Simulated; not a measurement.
## Molecular dynamics, with input and output: C$_{4}$H$_{10}$S (part 1 of 4)

C$_{4}$H$_{10}$S, computed with RKS r2SCAN-d4/6-31G*.

The geometry comes from this level: PBE0-D4/def2-TZVP. Figures and captions count atoms from 1; the log counts them from 0 in places.

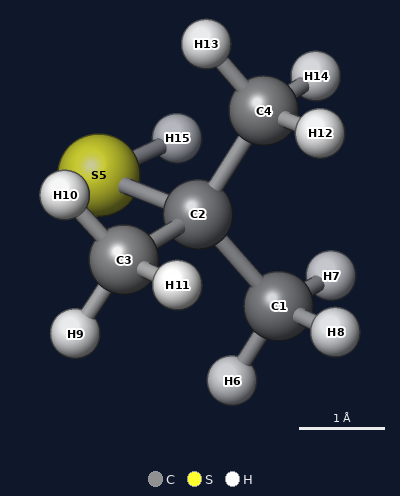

Fig. 1: The structure as given in the input (ball-and-stick view, seen at a tilt; atoms are numbered from 1 in the order of the input). Bond lengths as drawn: C–C 1.52 Å, C–H 1.09 to 1.10 Å, C–S 1.84 Å and H–S 1.34 Å.

**Input file**
```yaml
crystal:
  periodic: [false, false, false]
  atoms:
    - {symbol: C, position_ang: [-1.296159, 0.268501, 0.560322]}
    - {symbol: C, position_ang: [0.116084, 0.176958, 0.001653]}
    - {symbol: C, position_ang: [1.063372, -0.398631, 1.047164]}
    - {symbol: C, position_ang: [0.141302, -0.672674, -1.260240]}
    - {symbol: S, position_ang: [0.763100, 1.857667, -0.356449]}
    - {symbol: H, position_ang: [-1.322502, 0.886091, 1.459407]}
    - {symbol: H, position_ang: [-1.982268, 0.702681, -0.170692]}
    - {symbol: H, position_ang: [-1.664059, -0.731301, 0.814261]}
    - {symbol: H, position_ang: [1.068028, 0.209594, 1.954349]}
    - {symbol: H, position_ang: [2.085154, -0.457112, 0.665744]}
    - {symbol: H, position_ang: [0.741507, -1.408512, 1.315604]}
    - {symbol: H, position_ang: [-0.203014, -1.687704, -1.035317]}
    - {symbol: H, position_ang: [1.149832, -0.732224, -1.672288]}
    - {symbol: H, position_ang: [-0.515912, -0.258036, -2.028212]}
    - {symbol: H, position_ang: [-0.166367, 2.194002, -1.265804]}
basis:
  gaussian: {orbitals: "6-31G*"}
hamiltonian: {xc: {name: r2SCAN}, dispersion: d4}
md: {timestep: 0.5 fs, n_steps: 50, ensemble: nvt_nose_hoover, temperature: 300, initial_velocities: maxwell_boltzmann, seed: 538}
```

Hardware: 4 threads of Arm Neoverse V2, 23 GiB of memory available, shared host.

Launch command:
```bash
dft run in.yaml --threads 4 --pin off --events-out ev --progress --plain --max-ram 10444MiB
```

**What the program printed**
```
Functional definition: r2SCAN
  name "r2SCAN"
  cite "Furness, Kaplan, Ning, Perdew & Sun, J. Phys. Chem. Lett. 11, 8208 (2020) doi:10.1021/acs.jpclett.0c02405"
  cite "Furness, Kaplan, Ning, Perdew & Sun, J. Phys. Chem. Lett. 11, 9248 (2020) doi:10.1021/acs.jpclett.0c03077"
  parent r2scan
  parameter k0 = 0.174
  parameter k1 = 0.065
  parameter a1 = 4.9479
  exchange = r2scan_x(k0 = k0, k1 = k1, a1 = a1)
  correlation = r2scan_c
1326 factors; their error is unknown
mean field evaluation 1: about -15133.9552 eV, gradient 6.1e1 eV
mean field evaluation 2: about -15126.2526 eV, gradient 8.0e1 eV
mean field evaluation 4: about -15142.8207 eV, gradient 3.2e0 eV
mean field evaluation 8: about -15142.8484 eV, gradient 6.6e-2 eV
mean field evaluation 16: about -15142.7617 eV, gradient 3.2e-4 eV
mean field -15142.76174816 eV, -556.4862301124 hartree, gradient 5.3e-6 eV, S^2 0.000000; 0 other end points of the search recorded, 0 dependent functions left out
the calculation of the forces begins
reference -15142.76175596 eV, -556.4862303991 hartree; 25, 25 occupied and 74, 74 virtual orbitals, 1326 factors
md step     0: t =     0.00 fs  T =   300.0 K  F+E_penalty+E_count = -15142.84882372 eV  E_kin = 0.504114 eV  conserved = -15142.34470973 eV  (29 SCF iters)
these checks for a lower state are left out or cut short: starts, cluster_reference, orbital_swaps, neighbouring_geometries, increment
1326 factors; their error is unknown
mean field -15142.74164248 eV, -556.4854912422 hartree, gradient 1.8e-5 eV, S^2 0.000000; 0 other end points of the search recorded, 0 dependent functions left out
the calculation of the forces begins
reference -15142.74165027 eV, -556.4854915284 hartree; 25, 25 occupied and 74, 74 virtual orbitals, 1326 factors
md step     1: t =     0.50 fs  T =   288.2 K  F+E_penalty+E_count = -15142.82872098 eV  E_kin = 0.484280 eV  conserved = -15142.34444137 eV  (29 SCF iters)
[... from here on the SCF iterations and repeated set-up lines of each step are left out, up to the last step ...]
md step     2: t =     1.00 fs  T =   262.4 K  F+E_penalty+E_count = -15142.78453443 eV  E_kin = 0.440857 eV  conserved = -15142.34367893 eV  (30 SCF iters)
md step     3: t =     1.50 fs  T =   229.6 K  F+E_penalty+E_count = -15142.72847313 eV  E_kin = 0.385797 eV  conserved = -15142.34268117 eV  (30 SCF iters)
md step     4: t =     2.00 fs  T =   198.9 K  F+E_penalty+E_count = -15142.67615852 eV  E_kin = 0.334303 eV  conserved = -15142.34186810 eV  (30 SCF iters)
md step     5: t =     2.50 fs  T =   177.7 K  F+E_penalty+E_count = -15142.64023038 eV  E_kin = 0.298654 eV  conserved = -15142.34160020 eV  (29 SCF iters)
md step     6: t =     3.00 fs  T =   168.4 K  F+E_penalty+E_count = -15142.62493638 eV  E_kin = 0.283025 eV  conserved = -15142.34195202 eV  (30 SCF iters)
md step     7: t =     3.50 fs  T =   168.0 K  F+E_penalty+E_count = -15142.62498376 eV  E_kin = 0.282372 eV  conserved = -15142.34267513 eV  (30 SCF iters)
md step     8: t =     4.00 fs  T =   170.2 K  F+E_penalty+E_count = -15142.62920649 eV  E_kin = 0.285919 eV  conserved = -15142.34337953 eV  (31 SCF iters)
md step     9: t =     4.50 fs  T =   168.3 K  F+E_penalty+E_count = -15142.62642947 eV  E_kin = 0.282785 eV  conserved = -15142.34377148 eV  (30 SCF iters)
md step    10: t =     5.00 fs  T =   158.6 K  F+E_penalty+E_count = -15142.61007227 eV  E_kin = 0.266478 eV  conserved = -15142.34376022 eV  (30 SCF iters)
md step    11: t =     5.50 fs  T =   140.8 K  F+E_penalty+E_count = -15142.57977031 eV  E_kin = 0.236559 eV  conserved = -15142.34342052 eV  (30 SCF iters)
md step    12: t =     6.00 fs  T =   117.7 K  F+E_penalty+E_count = -15142.54042494 eV  E_kin = 0.197777 eV  conserved = -15142.34289852 eV  (30 SCF iters)
md step    13: t =     6.50 fs  T =    94.0 K  F+E_penalty+E_count = -15142.50003614 eV  E_kin = 0.157992 eV  conserved = -15142.34233540 eV  (30 SCF iters)
md step    14: t =     7.00 fs  T =    74.9 K  F+E_penalty+E_count = -15142.46744997 eV  E_kin = 0.125933 eV  conserved = -15142.34184468 eV  (29 SCF iters)
md step    15: t =     7.50 fs  T =    65.0 K  F+E_penalty+E_count = -15142.45045964 eV  E_kin = 0.109302 eV  conserved = -15142.34152001 eV  (31 SCF iters)
md step    16: t =     8.00 fs  T =    67.4 K  F+E_penalty+E_count = -15142.45422581 eV  E_kin = 0.113184 eV  conserved = -15142.34144234 eV  (30 SCF iters)
md step    17: t =     8.50 fs  T =    82.6 K  F+E_penalty+E_count = -15142.47994675 eV  E_kin = 0.138725 eV  conserved = -15142.34166903 eV  (31 SCF iters)
md step    18: t =     9.00 fs  T =   108.5 K  F+E_penalty+E_count = -15142.52398783 eV  E_kin = 0.182301 eV  conserved = -15142.34220068 eV  (31 SCF iters)
md step    19: t =     9.50 fs  T =   140.2 K  F+E_penalty+E_count = -15142.57797055 eV  E_kin = 0.235631 eV  conserved = -15142.34294618 eV  (47 SCF iters)
md step    20: t =    10.00 fs  T =   171.0 K  F+E_penalty+E_count = -15142.63029000 eV  E_kin = 0.287299 eV  conserved = -15142.34372090 eV  (29 SCF iters)
md step    21: t =    10.50 fs  T =   193.8 K  F+E_penalty+E_count = -15142.66906798 eV  E_kin = 0.325665 eV  conserved = -15142.34428374 eV  (29 SCF iters)
md step    22: t =    11.00 fs  T =   203.9 K  F+E_penalty+E_count = -15142.68591663 eV  E_kin = 0.342556 eV  conserved = -15142.34441252 eV  (29 SCF iters)
md step    23: t =    11.50 fs  T =   200.3 K  F+E_penalty+E_count = -15142.67930260 eV  E_kin = 0.336527 eV  conserved = -15142.34400592 eV  (29 SCF iters)
md step    24: t =    12.00 fs  T =   187.0 K  F+E_penalty+E_count = -15142.65595377 eV  E_kin = 0.314186 eV  conserved = -15142.34317502 eV  (29 SCF iters)
md step    25: t =    12.50 fs  T =   171.6 K  F+E_penalty+E_count = -15142.62897475 eV  E_kin = 0.288293 eV  conserved = -15142.34225844 eV  (29 SCF iters)
md step    26: t =    13.00 fs  T =   162.2 K  F+E_penalty+E_count = -15142.61258330 eV  E_kin = 0.272636 eV  conserved = -15142.34168886 eV  (30 SCF iters)
md step    27: t =    13.50 fs  T =   164.1 K  F+E_penalty+E_count = -15142.61557253 eV  E_kin = 0.275738 eV  conserved = -15142.34174222 eV  (29 SCF iters)
md step    28: t =    14.00 fs  T =   176.7 K  F+E_penalty+E_count = -15142.63718116 eV  E_kin = 0.296912 eV  conserved = -15142.34235772 eV  (29 SCF iters)
md step    29: t =    14.50 fs  T =   194.6 K  F+E_penalty+E_count = -15142.66796358 eV  E_kin = 0.327064 eV  conserved = -15142.34319187 eV  (29 SCF iters)
md step    30: t =    15.00 fs  T =   210.4 K  F+E_penalty+E_count = -15142.69488630 eV  E_kin = 0.353550 eV  conserved = -15142.34385615 eV  (29 SCF iters)
md step    31: t =    15.50 fs  T =   217.7 K  F+E_penalty+E_count = -15142.70724003 eV  E_kin = 0.365881 eV  conserved = -15142.34412543 eV  (29 SCF iters)
md step    32: t =    16.00 fs  T =   213.8 K  F+E_penalty+E_count = -15142.70024649 eV  E_kin = 0.359278 eV  conserved = -15142.34398877 eV  (29 SCF iters)
md step    33: t =    16.50 fs  T =   199.5 K  F+E_penalty+E_count = -15142.67546957 eV  E_kin = 0.335167 eV  conserved = -15142.34357092 eV  (29 SCF iters)
md step    34: t =    17.00 fs  T =   178.3 K  F+E_penalty+E_count = -15142.63905896 eV  E_kin = 0.299529 eV  conserved = -15142.34303089 eV  (29 SCF iters)
md step    35: t =    17.50 fs  T =   155.0 K  F+E_penalty+E_count = -15142.59932719 eV  E_kin = 0.260540 eV  conserved = -15142.34249887 eV  (29 SCF iters)
md step    36: t =    18.00 fs  T =   134.8 K  F+E_penalty+E_count = -15142.56463401 eV  E_kin = 0.226467 eV  conserved = -15142.34206847 eV  (30 SCF iters)
md step    37: t =    18.50 fs  T =   121.4 K  F+E_penalty+E_count = -15142.54180608 eV  E_kin = 0.204071 eV  conserved = -15142.34180951 eV  (29 SCF iters)
md step    38: t =    19.00 fs  T =   117.5 K  F+E_penalty+E_count = -15142.53493345 eV  E_kin = 0.197393 eV  conserved = -15142.34178310 eV  (30 SCF iters)
md step    39: t =    19.50 fs  T =   123.0 K  F+E_penalty+E_count = -15142.54437469 eV  E_kin = 0.206760 eV  conserved = -15142.34203275 eV  (31 SCF iters)
md step    40: t =    20.00 fs  T =   135.8 K  F+E_penalty+E_count = -15142.56612613 eV  E_kin = 0.228189 eV  conserved = -15142.34255027 eV  (30 SCF iters)
md step    41: t =    20.50 fs  T =   150.9 K  F+E_penalty+E_count = -15142.59205402 eV  E_kin = 0.253651 eV  conserved = -15142.34323955 eV  (30 SCF iters)
md step    42: t =    21.00 fs  T =   162.3 K  F+E_penalty+E_count = -15142.61151194 eV  E_kin = 0.272692 eV  conserved = -15142.34390679 eV  (29 SCF iters)
md step    43: t =    21.50 fs  T =   163.9 K  F+E_penalty+E_count = -15142.61443229 eV  E_kin = 0.275487 eV  conserved = -15142.34429921 eV  (29 SCF iters)
md step    44: t =    22.00 fs  T =   152.7 K  F+E_penalty+E_count = -15142.59521785 eV  E_kin = 0.256637 eV  conserved = -15142.34420121 eV  (29 SCF iters)
md step    45: t =    22.50 fs  T =   129.9 K  F+E_penalty+E_count = -15142.55595239 eV  E_kin = 0.218258 eV  conserved = -15142.34355759 eV  (29 SCF iters)
md step    46: t =    23.00 fs  T =   101.5 K  F+E_penalty+E_count = -15142.50705758 eV  E_kin = 0.170559 eV  conserved = -15142.34256664 eV  (30 SCF iters)
md step    47: t =    23.50 fs  T =    76.6 K  F+E_penalty+E_count = -15142.46407647 eV  E_kin = 0.128656 eV  conserved = -15142.34165171 eV  (30 SCF iters)
md step    48: t =    24.00 fs  T =    63.3 K  F+E_penalty+E_count = -15142.44118765 eV  E_kin = 0.106302 eV  conserved = -15142.34124936 eV  (30 SCF iters)
md step    49: t =    24.50 fs  T =    65.2 K  F+E_penalty+E_count = -15142.44463612 eV  E_kin = 0.109591 eV  conserved = -15142.34153446 eV  (30 SCF iters)
these checks for a lower state are left out or cut short: starts, cluster_reference, orbital_swaps, neighbouring_geometries, increment
1326 factors; their error is unknown
mean field -15142.38344533 eV, -556.4723277396 hartree, gradient 2.1e-5 eV, S^2 0.000000; 0 other end points of the search recorded, 0 dependent functions left out
the calculation of the forces begins
reference -15142.38345325 eV, -556.4723280308 hartree; 25, 25 occupied and 74, 74 virtual orbitals, 1326 factors
1326 factors; their error is unknown
mean field evaluation 416: about -15142.3834 eV, gradient 3.4e-3 eV
mean field -15142.38344533 eV, -556.4723277396 hartree, gradient 2.1e-5 eV, S^2 0.000000; 1 other end points of the search recorded, 0 dependent functions left out
the calculation of the forces begins
reference -15142.38345325 eV, -556.4723280308 hartree; 25, 25 occupied and 74, 74 virtual orbitals, 1326 factors
md step    50: t =    25.00 fs  T =    80.0 K  F+E_penalty+E_count = -15142.47008846 eV  E_kin = 0.134415 eV  conserved = -15142.34231021 eV  (47 SCF iters)
```

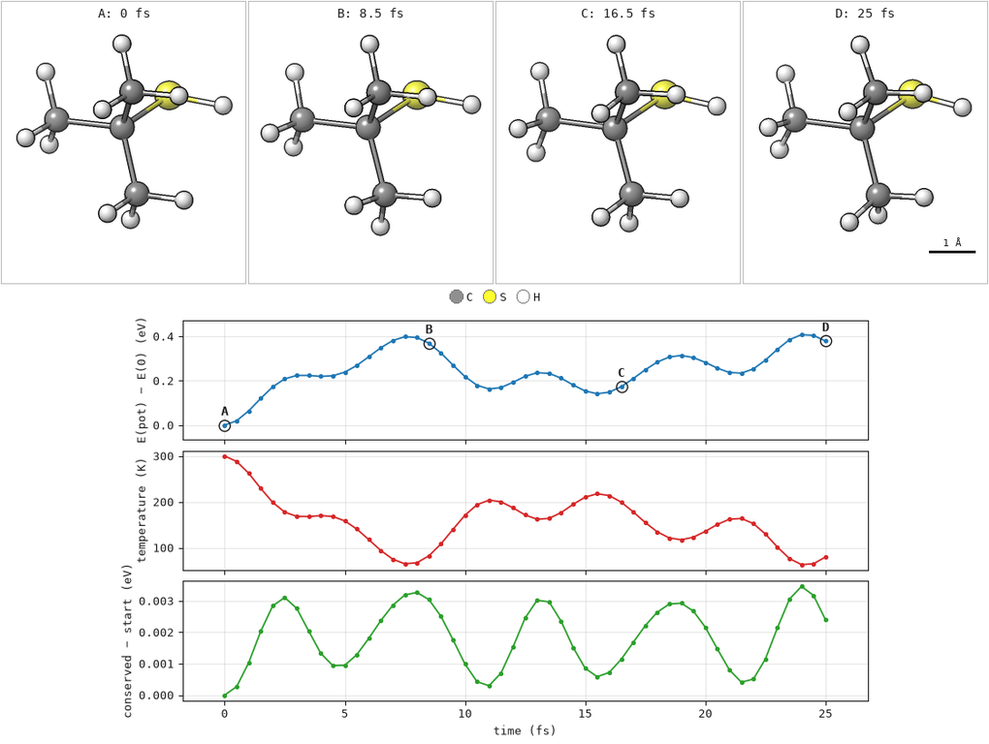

Fig. 2: Frames of the molecular dynamics (ball-and-stick, seen at a tilt) above the curves, on which the letters mark them. The trajectory kept here has 51 frames over 25 fs. The temperature starts at 300 K, ranges from 63 to 300 K and averages 147 K over the second half. The potential energy ends 0.379 eV above its first value. The conserved quantity stays within 0.0035 eV. After an unweighted best fit of the last frame on the first, the root-mean-square displacement is 0.16 Å, and H9 has moved furthest (0.28 Å).

```
Total energy: -15142.47009639 eV, -556.4755121073 hartree
Atom 0 at    -1.334616     0.237530     0.557745 Å, force     1.024992    -0.534274     0.965267 eV/Å
Atom 1 at     0.119496     0.168915     0.050067 Å, force     0.370832    -0.204138    -0.184223 eV/Å
Atom 2 at     1.097045    -0.455283     1.097621 Å, force    -0.287876    -0.208217    -1.756224 eV/Å
Atom 3 at     0.128716    -0.614692    -1.256407 Å, force     0.780437    -1.144860     0.057195 eV/Å
Atom 4 at     0.769561     1.880429    -0.394916 Å, force    -0.269325    -0.273554     0.561749 eV/Å
Atom 5 at    -1.294737     0.981612     1.325750 Å, force    -0.484883     0.386352     1.061803 eV/Å
Atom 6 at    -1.934249     0.649396    -0.204751 Å, force    -1.059322     0.424611    -1.214301 eV/Å
Atom 7 at    -1.820485    -0.714068     0.930766 Å, force     0.883348     0.719439    -0.384476 eV/Å
Atom 8 at     1.009205    -0.091853     2.088991 Å, force    -0.602740     0.661457     1.152416 eV/Å
Atom 9 at     2.154702    -0.312155     0.842728 Å, force    -0.102419    -0.164679    -0.398120 eV/Å
Atom 10 at     0.851252    -1.517633     1.090200 Å, force     0.241454    -0.322743     0.229918 eV/Å
Atom 11 at    -0.269369    -1.612284    -1.039953 Å, force    -0.286790    -0.211112    -0.053480 eV/Å
Atom 12 at     1.152002    -0.812006    -1.621163 Å, force    -0.167394     0.363658    -0.027670 eV/Å
Atom 13 at    -0.470370    -0.190120    -2.071721 Å, force     0.032351     0.205649     0.217809 eV/Å
Atom 14 at    -0.226722     2.061662    -1.273410 Å, force    -0.072666     0.302413    -0.227663 eV/Å
Dipole moment:    -0.241573    -0.319914    -0.012807 e Å
```

**Trajectory as extended XYZ (Å, eV, eV/Å), 51 frames, from step=0 to step=50**
```
15
Properties=species:S:1:pos:R:3:forces:R:3 step=0 time_fs=0.0 energy=-15142.84882 temperature=300.0
C    -1.2962    0.2685    0.5603   -0.0959   0.0077   0.0554
C     0.1161    0.1770    0.0017   -0.0508  -0.1248   0.0243
C     1.0634   -0.3986    1.0472    0.0719  -0.0373   0.0759
C     0.1413   -0.6727   -1.2602    0.0170  -0.0662  -0.0873
S     0.7631    1.8577   -0.3564    0.3144   0.3717   0.0563
H    -1.3225    0.8861    1.4594   -0.0093   0.0814   0.1292
H    -1.9823    0.7027   -0.1707   -0.1158   0.0559  -0.1081
H    -1.6641   -0.7313    0.8143   -0.0549  -0.1400   0.0295
H     1.0680    0.2096    1.9543   -0.0008   0.0780   0.1305
H     2.0852   -0.4571    0.6657    0.1423  -0.0156  -0.0509
H     0.7415   -1.4085    1.3156   -0.0476  -0.1408   0.0354
H    -0.2030   -1.6877   -1.0353   -0.0546  -0.1404   0.0289
H     1.1498   -0.7322   -1.6723    0.1399  -0.0164  -0.0598
H    -0.5159   -0.2580   -2.0282   -0.1056   0.0492  -0.1212
H    -0.1664    2.1940   -1.2658   -0.1502   0.0376  -0.1380
15
Properties=species:S:1:pos:R:3:forces:R:3 step=1 time_fs=0.5 energy=-15142.82872 temperature=288.2
C    -1.2973    0.2734    0.5611    0.2204  -0.8085   0.1344
C     0.1173    0.1762    0.0026   -0.0889  -0.0643   0.1059
C     1.0628   -0.4012    1.0481    0.1455  -0.1701  -0.3029
C     0.1414   -0.6715   -1.2575    0.0786  -0.0119  -0.2645
S     0.7625    1.8574   -0.3575    0.3723   0.3786   0.0800
H    -1.3346    0.8832    1.4547    0.0118   0.2260   0.3686
H    -1.9728    0.6885   -0.1675   -0.4658   0.2879  -0.4700
H    -1.6508   -0.7453    0.8046   -0.0224   0.1877   0.0262
H     1.0716    0.1994    1.9430   -0.0607   0.3497   0.5774
H     2.0869   -0.4438    0.6719    0.1478  -0.0848  -0.1006
H     0.7466   -1.4123    1.3129   -0.0477  -0.1755   0.0329
H    -0.2019   -1.6873   -1.0499   -0.1152  -0.2171   0.1187
H     1.1491   -0.7366   -1.6757    0.0955   0.0354  -0.0165
H    -0.5150   -0.2496   -2.0223   -0.1000   0.0409  -0.1429
H    -0.1645    2.1960   -1.2674   -0.1712   0.0262  -0.1468
15
Properties=species:S:1:pos:R:3:forces:R:3 step=2 time_fs=1.0 energy=-15142.78453 temperature=262.4
C    -1.2985    0.2781    0.5619    0.5380  -1.5673   0.2154
C     0.1186    0.1754    0.0037   -0.1266  -0.0026   0.1872
C     1.0622   -0.4038    1.0490    0.2284  -0.3071  -0.6682
C     0.1415   -0.6704   -1.2548    0.1293   0.0239  -0.4464
S     0.7619    1.8573   -0.3585    0.4192   0.3882   0.0937
H    -1.3466    0.8808    1.4508    0.0277   0.3542   0.5832
H    -1.9644    0.6751   -0.1655   -0.7975   0.4992  -0.8191
H    -1.6377   -0.7589    0.7950   -0.0051   0.4962   0.0336
H     1.0751    0.1900    1.9331   -0.1180   0.6077   1.0056
H     2.0890   -0.4308    0.6779    0.1361  -0.1523  -0.1428
H     0.7515   -1.4166    1.3102   -0.0426  -0.1950   0.0275
H    -0.2012   -1.6874   -1.0641   -0.1670  -0.2700   0.1998
H     1.1486   -0.7408   -1.6792    0.0450   0.0875   0.0298
H    -0.5144   -0.2411   -2.0167   -0.0852   0.0261  -0.1539
H    -0.1631    2.1980   -1.2693   -0.1818   0.0112  -0.1454
```
